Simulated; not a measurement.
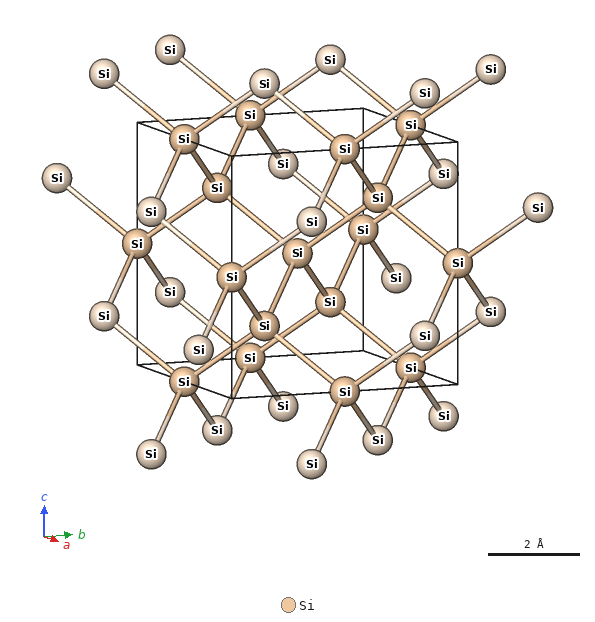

**Figure 1.** The input geometry (ball-and-stick view of the cell 4 times as large as that of the calculation, set on its symmetry axes, seen slightly off an axis; neighbours outside the cell are drawn fainter).

# Si: single-point calculation

- system: Si (Fd-3m, 2 atoms in the cell)
- method: DFT, LDA, plane waves, PAW, no spin polarisation

The structure derives from a Materials Project entry.

Input file
```yaml
crystal:
  lattice:
    - [0.0, 2.7009711436, 2.7009711436]
    - [2.7009711436, 0.0, 2.7009711436]
    - [2.7009711436, 2.7009711436, 0.0]
  atoms:
    - { symbol: Si, position: [0.75, 0.75, 0.75] }
    - { symbol: Si, position: [0.5, 0.5, 0.5] }
basis:
  ecutwfc: 420
kpoints:
  mp_grid: { grid: [12, 12, 12], shift: [0.5, 0.5, 0.5] }
hamiltonian:
  xc: lda
scf:
  occupations: { method: gaussian, width: 0.02 }
output:
  forces: true
  eigenvalues: true
  stress: true
```

Launched with:
```bash
dft run input.yaml --threads 8 --pin off --max-ram 20480MiB --backend cpu --events-out ev --progress --plain --runs-dir out
```

Output
```
Warning: crystal.symmetry: narrowed to the stabiliser of the k-point mesh — unitary ops 48 → 12; excluded 36 operations that carry a point of the 12×12×12 mesh (shift [0.5, 0.5, 0.5]) off the mesh (the run samples exactly the mesh kpoints.mp_grid names, as under crystal.symmetry.detect: false, and its converged state has the mesh's symmetry, not the crystal's; ε∞, the Born charges and the force constants of a linear response (`dielectric:` by the response, `phonons.method: dfpt`) are averaged over those of the crystal's operations that the state keeps within a tolerance, where `mesh_tensors`, `unaveraged_element` or `gamma_mean_max_change_ev_ang2` stands beside them; a row that `dielectric.field_direction` solves alone is averaged likewise, with nothing beside; a Γ-centred mesh of equal divisions is mapped onto itself by every operation and keeps the whole group, as does a half-shifted one under kpoints.further_shifts: images)
Engine: dft, x86_64-unknown-linux-gnu
Pseudopotentials: kind: paw
Pseudopotential: Si, paw, valence charge 4, recommended cutoff 420 eV (normal), Si.paw
Functional definition: SPW92
  exchange = slater_x
  correlation = pw_c
Crystal: 2 atoms, lattice volume = 39.408 Å³
Basis set: ecut = 420 eV, 749 PW (Γ)
Bands: 8, of which v1, the nominal top of the filled ones, is band 4 counted from 1 (3 counted from 0)
Symmetry: 12 space group operations
k-points: 182 of 1728
Non-local potential: Si, projectors of the file, l = 0: 2, l = 1: 2, l = 2: 2
PAW form: soft (Blöchl's): semilocal exchange-correlation on the pseudo side does not see the compensation charge
PAW frozen core: Si, regenerated for the run's functional, and the local potential with it (the file was generated under x = pbe(κ = 0.804, μ = 0.2195149727645171), c = pbe(β = 0.06672455060314922))
PAW one-centre angular grid: Si, 110 points (default); XC on 64 Gauss nodes
Initial density: superposition of atomic densities (neutral atoms: chi_scale 0, normalization atom), corrected by the library's trained network
Initial wavefunctions: pseudopotential atomic-orbital guess
Functional: x = slater, c = lda
SCF iter   1: F=—  HF=-1217.297475 eV  |F-HF|=—  |Δ(HF+E_count)|=         —  Δρ=4.23e-3  dr2=4.15e-3  ethr=1.77e-3  ⟨swp⟩=6.3  Hψ=13435  notcnv=0
preconditioner: auto → none  [insulator: Δε(μ)=0.576 eV  Ē_g=9.481 eV  σ=0.020 eV  W_gap=1.00  n_scr=8 (ndim 8)  ℏωp=16.7 eV  f_vac=0.000  D(μ)=0.00/eV (n_scr^D=0)  ε∞_Penn≈4.1]
SCF iter   2: F=—  HF=-1217.296908 eV  |F-HF|=—  |Δ(HF+E_count)|=   5.67e-4  Δρ=1.95e-3  dr2=8.68e-4  ethr=5.19e-5  ⟨swp⟩=2.3  Hψ=3473  notcnv=0
SCF iter   3: F=—  HF=-1217.296742 eV  |F-HF|=—  |Δ(HF+E_count)|=   1.67e-4  Δρ=9.13e-5  dr2=2.91e-6  ethr=1.09e-5  ⟨swp⟩=1.4  Hψ=1669  notcnv=0
SCF iter   4: F=—  HF=-1217.296741 eV  |F-HF|=—  |Δ(HF+E_count)|=   3.99e-7  Δρ=2.75e-5  dr2=3.20e-7  ethr=3.64e-8  ⟨swp⟩=2.2  Hψ=2182  notcnv=0
iter 5 did not close the SCF: its close was put off for the readings that it lacked (scf_convergence_deferred on its scf_iter line)
SCF iter   5: F=-1217.296741 eV  HF=-1217.296741 eV  |F-HF|=7.56e-9  |Δ(HF+E_count)|=   1.12e-7  Δρ=7.54e-6  dr2=1.72e-8  ethr=4.00e-9  ⟨swp⟩=2.0  Hψ=2184  notcnv=0
SCF iter   6: F=-1217.296741 eV  HF=-1217.296741 eV  |F-HF|=5.91e-12  |Δ(HF+E_count)|=   5.27e-9  Δρ=2.84e-7  dr2=2.06e-11  ethr=2.15e-10  ⟨swp⟩=2.1  Hψ=5153  notcnv=0
SCF 1 converged in 6 iterations: F = -1217.296741 eV  dr2 = 2.06e-11
  greatest PAW one-centre occupation: 0.641 electrons in one spin orbital (limit 2), on the Si atom at site 1 (counted from 0), in its partial waves of l = 0
```

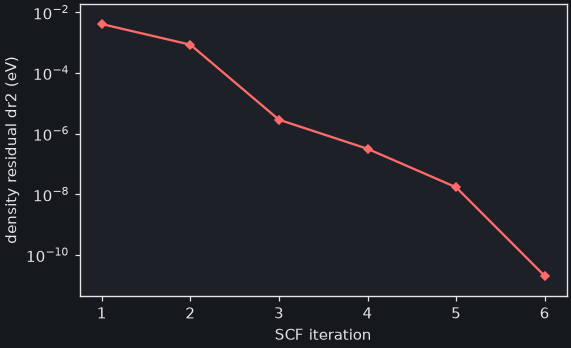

**Figure 2.** Convergence of the self-consistent field: density residual dr2 against the SCF iteration. The residual falls at every step.

```
SCF converged after 6 iterations
Free energy (F): -1217.296741 eV
Harris-Foulkes:  -1217.296741 eV  (|F-HF|=5.91e-12)
Internal energy: -1217.296741 eV  (E = F + TS)
E sigma→0 (E₀):  -1217.296741 eV
Fermi energy:    6.462304 eV
--- Per-component energies (eV) ---
  E_band       = 8.792823
  E_kinetic    = 81.465998
  E_local      = -55.913087  (includes V_loc(G=0)·N_el)
  E_nonlocal   = 54.269526
  E_hartree    = 14.685173
  E_xc         = -109.860638
  E_vxc        = -94.574949  (∫ρ·V_xc dr)
  E_paw        = -972.363964  (= ΣΔE_a)
  E_vpaw       = -5.825009  (= ΣTr[D̂ρ^β])
  E_aug_tail   = 0.000011  (compensation charges beyond the density's cutoff)
  E_ewald      = -229.748422
  E_core_change = 0.168661  (= ΣΔE_core)
  E_smearing   = -0.000000  (= −TS)
  E_closure    = 0.000000  (closes the sum)
  Σ components = -1217.296741   (vs F -1217.296741, Δ=0.00e0)
--- Forces (eV/Å), atoms counted from 1 ---
  atom   1  Si     0.00019303     0.00019303     0.00019303
  atom   2  Si    -0.00019303    -0.00019303    -0.00019303
  max |Σ_I F_I| component: 1.85e-17 eV/Å
--- Stress (GPa, compression-positive) ---
        0.003874      -0.001337      -0.001337
       -0.001337       0.003874      -0.001337
       -0.001337      -0.001337       0.003874
  P = ⅓ Tr σ = 0.0039 GPa (0.039 kbar)
--- Band table (eV; the first three rows and the last of 182) ---
  k-point 0: bands = ["-5.8326", "5.9579", "6.1789", "6.1789", "8.8021", "8.8095", "8.8095", "9.7474"]
  k-point 1: bands = ["-5.7097", "5.0609", "5.7450", "6.1274", "8.8827", "8.9277", "9.1341", "10.5593"]
  k-point 2: bands = ["-5.4063", "3.5346", "5.3706", "5.8547", "8.6162", "9.3202", "9.6263", "11.8630"]
  k-point 181: bands = ["-3.4087", "-0.7881", "4.3458", "4.8871", "8.2144", "9.4661", "9.7991", "14.1039"]
```

Key numbers

| quantity | value |
| --- | --- |
| outcome | converged |
| space group (tolerance 0.01 Å) | Fd-3m (227) |
| electrons treated | 8 |
| free energy | −1217.2967 eV |
| Fermi energy | 6.462 eV |
| gap on the k-point mesh | 0.57 eV |
| pressure | 0.00 GPa |
| largest force (length of the vector) | under 0.001 eV/Å |
| hardware | 8 threads of Intel Xeon @ 2.50GHz (Skylake/Cascade Lake), 32 GiB of memory available, shared host |
| wall time | 0.75 s (CPU time 3.7 s) |
| peak memory | 0.43 GiB |

Notes

Settings chosen away from the usual ones: kpoints.mp_grid.shift set to [0.5, 0.5, 0.5]. The program warns: the k-point mesh lowers the symmetry that the run can use.
